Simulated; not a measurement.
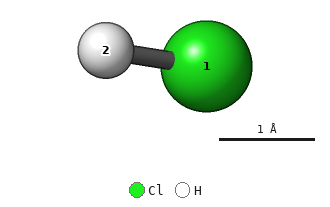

*The structure as given in the input (ball-and-stick view, seen at a tilt; atoms are numbered from 1 in the order of the input).*

# Geometry relaxation of HCl

- system: HCl
- method: RKS PBE0-D4/def2-TZVP

Figures and captions count atoms from 1; the log counts them from 0 in places.

## The program's output
```
Functional definition: PBE0
  name "PBE0"
  cite "Adamo & Barone, J. Chem. Phys. 110, 6158 (1999) doi:10.1063/1.478522"
  cite "Perdew, Burke & Ernzerhof, Phys. Rev. Lett. 77, 3865 (1996) doi:10.1103/PhysRevLett.77.3865"
  parent pbe
  parameter a = 0.25
  parameter kappa = 0.804
  parameter beta = 0.06672455060314922
  exchange = (1 - a)*pbe_x(kappa = kappa, mu = beta*pi^2/3) + a*exact_x
  correlation = pbe_c(beta = beta)
312 factors; their error is unknown
mean field evaluation 1: about -12535.0580 eV, gradient 9.4e0 eV
mean field evaluation 2: about -12535.1376 eV, gradient 8.7e0 eV
mean field evaluation 4: about -12535.2766 eV, gradient 2.2e-1 eV
mean field evaluation 8: about -12535.3152 eV, gradient 5.8e-4 eV
mean field -12535.31519492 eV, -460.6643366715 hartree, gradient 4.2e-5 eV, S^2 0.000000; 0 other end points of the search recorded, 0 dependent functions left out
the calculation of the forces begins
reference -12535.31521031 eV, -460.6643372371 hartree; 9, 9 occupied and 34, 34 virtual orbitals, 312 factors
relax step   1: F+E_penalty+E_count = -12535.31977982 eV  Δ(F+E_penalty+E_count) = +0.000e0 eV  max|allowed force component| = 1.870e-1 eV/Å  Δτ_max = 0.0000 Å  (21 SCF iters, accepted)
these checks for a lower state are left out or cut short: starts, cluster_reference, orbital_swaps, neighbouring_geometries, increment
312 factors; their error is unknown
mean field evaluation 16: about -12535.3163 eV, gradient 9.5e-6 eV
mean field -12535.31625018 eV, -460.6643754517 hartree, gradient 9.8e-6 eV, S^2 0.000000; 0 other end points of the search recorded, 0 dependent functions left out
the calculation of the forces begins
reference -12535.31626555 eV, -460.6643760163 hartree; 9, 9 occupied and 34, 34 virtual orbitals, 312 factors
relax step   2: F+E_penalty+E_count = -12535.32083092 eV  Δ(F+E_penalty+E_count) = -1.051e-3 eV  max|allowed force component| = 7.632e-2 eV/Å  Δτ_max = 0.0027 Å  (24 SCF iters, accepted)
these checks for a lower state are left out or cut short: starts, cluster_reference, orbital_swaps, neighbouring_geometries, increment
312 factors; their error is unknown
mean field -12535.31645840 eV, -460.6643831037 hartree, gradient 1.0e-5 eV, S^2 0.000000; 0 other end points of the search recorded, 0 dependent functions left out
the calculation of the forces begins
reference -12535.31647375 eV, -460.6643836676 hartree; 9, 9 occupied and 34, 34 virtual orbitals, 312 factors
relax step   3: F+E_penalty+E_count = -12535.32103627 eV  Δ(F+E_penalty+E_count) = -2.054e-4 eV  max|allowed force component| = 1.118e-3 eV/Å  Δτ_max = 0.0018 Å  (25 SCF iters, accepted)
312 factors; their error is unknown
mean field evaluation 32: about -12535.1426 eV, gradient 8.7e0 eV
```

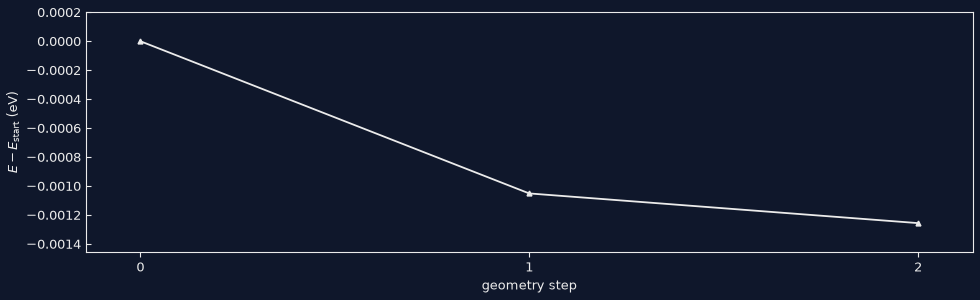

*Progress of the relaxation, step by step (the first geometry is step 0 here and step 1 in the log).*

After 2 geometry steps the energy has fallen by 0.001 eV. The largest force component goes from 0.19 to 0.0011 eV/Å. The largest moves after the best rigid fit, 0.004 Å, are those of Cl1 and H2. Largest moves by element: H 0.004 Å, Cl 0.004 Å. Among the contacts that change: Cl1–H2 1.288 → 1.279 Å. (Atoms are counted from 1 in the order of the input.)

```
mean field -12535.31645840 eV, -460.6643831037 hartree, gradient 1.0e-5 eV, S^2 0.000000; 1 other end points of the search recorded, 0 dependent functions left out
the calculation of the forces begins
reference -12535.31647375 eV, -460.6643836676 hartree; 9, 9 occupied and 34, 34 virtual orbitals, 312 factors
Total energy: -12535.32105162 eV, -460.6645519011 hartree
Atom 0 at     0.527099     1.646361     0.457626 Å, force    -0.001118     0.001004    -0.000748 eV/Å
Atom 1 at     1.378936     0.881492     1.027472 Å, force     0.001118    -0.001004     0.000748 eV/Å
Dipole moment:     0.174924    -0.157065     0.117017 e Å
```

## Trajectory as extended XYZ (Å, eV, eV/Å), 3 frames, from step=1 to step=3
```
2
Properties=species:S:1:pos:R:3:forces:R:3 step=1 energy=-12535.31978
Cl    0.5241    1.6490    0.4556    0.1870  -0.1679   0.1251
H     1.3819    0.8788    1.0295   -0.1870   0.1679  -0.1251
2
Properties=species:S:1:pos:R:3:forces:R:3 step=2 energy=-12535.32083
Cl    0.5259    1.6474    0.4568    0.0763  -0.0685   0.0511
H     1.3801    0.8804    1.0283   -0.0763   0.0685  -0.0511
2
Properties=species:S:1:pos:R:3:forces:R:3 step=3 energy=-12535.32104
Cl    0.5271    1.6464    0.4576   -0.0011   0.0010  -0.0007
H     1.3789    0.8815    1.0275    0.0011  -0.0010   0.0007
```

This output came from the following input.

## Input file
```yaml
crystal:
  periodic: [false, false, false]
  atoms:
    - {symbol: Cl, position_ang: [0.524124, 1.649033, 0.455636]}
    - {symbol: H, position_ang: [1.381911, 0.878820, 1.029462]}
basis:
  gaussian: {orbitals: def2-TZVP}
hamiltonian: {xc: pbe0, dispersion: d4}
relax: {f_tol: 0.005, max_steps: 200}
```

Launched with:
```bash
dft run in.yaml --threads 8 --pin off --events-out ev --progress --plain --max-ram 19148MiB
```

## Results in brief

| quantity | value |
| --- | --- |
| outcome | converged |
| total energy | −12535.3211 eV |
| mean-field energy | −12535.3165 eV |
| dispersion energy | −0.0046 eV |
| SCF solution under orbital rotations | stable |
| largest force (length of the vector) at the end | 0.002 eV/Å |
| dipole moment | 1.26 D |
| hardware | 8 threads of Intel Xeon @ 2.50GHz, 180 GiB of memory available, shared host |
| wall time | 1.4 s (CPU time 3.9 s) |
| peak memory | 0.51 GiB |
